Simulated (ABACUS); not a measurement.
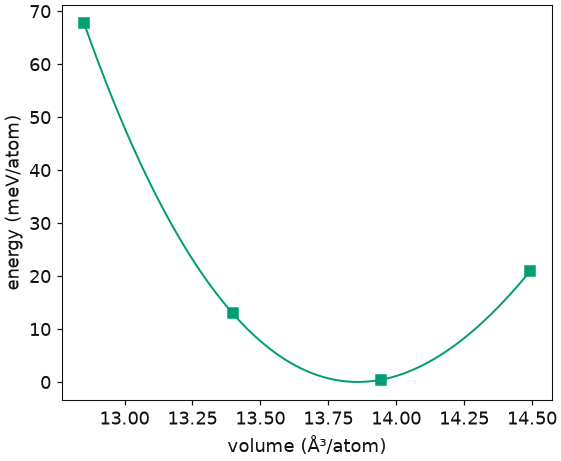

The plot gives the computed energy against volume for Rh, space group Fm-3m (No. 225).

The given structure:
```
CELL_PARAMETERS angstrom
0.00000 1.89785 1.89785
1.89785 0.00000 1.89785
1.89785 1.89785 0.00000
ATOMIC_POSITIONS crystal
Rh 0.00000 0.00000 0.00000
```

How it was computed, with ABACUS 3.10.1: DFT in plane waves or numerical atomic orbitals with pseudopotentials, no spin polarisation; energies at scaled volumes of the given cell, shape and fractions fixed, counted from the fit's minimum, third-order Birch-Murnaghan fit. Level: OLYP.

```tsv
setting	value
k mesh	10×10×10
occupations	Fermi–Dirac
smearing width	0.05 eV
potentials	SPMS ONCV 1.0 PBE
wave cutoff	1211 eV
density cutoff	4844 eV
program settings	basis pw
```

From this curve and the settings, what does the calculation give for the pressure at the same points?

The pressure falls from 23.34 GPa at volume 12.85 Å³/atom to −10.04 GPa at 14.49 Å³/atom, and changes sign near 13.87 Å³/atom.

| volume (Å³/atom) | pressure (GPa) |
| --- | --- |
| 12.85 | 23.34 |
| 13.40 | 9.38 |
| 13.94 | −1.54 |
| 14.49 | −10.04 |

Time and hardware: 4 of the runs behind this (OLYP equation of state) needed 2.3 to 3.4 s of wall time each, on 4 MPI ranks of Intel Xeon Platinum 8488C (Sapphire Rapids). The hosts were shared with other jobs.
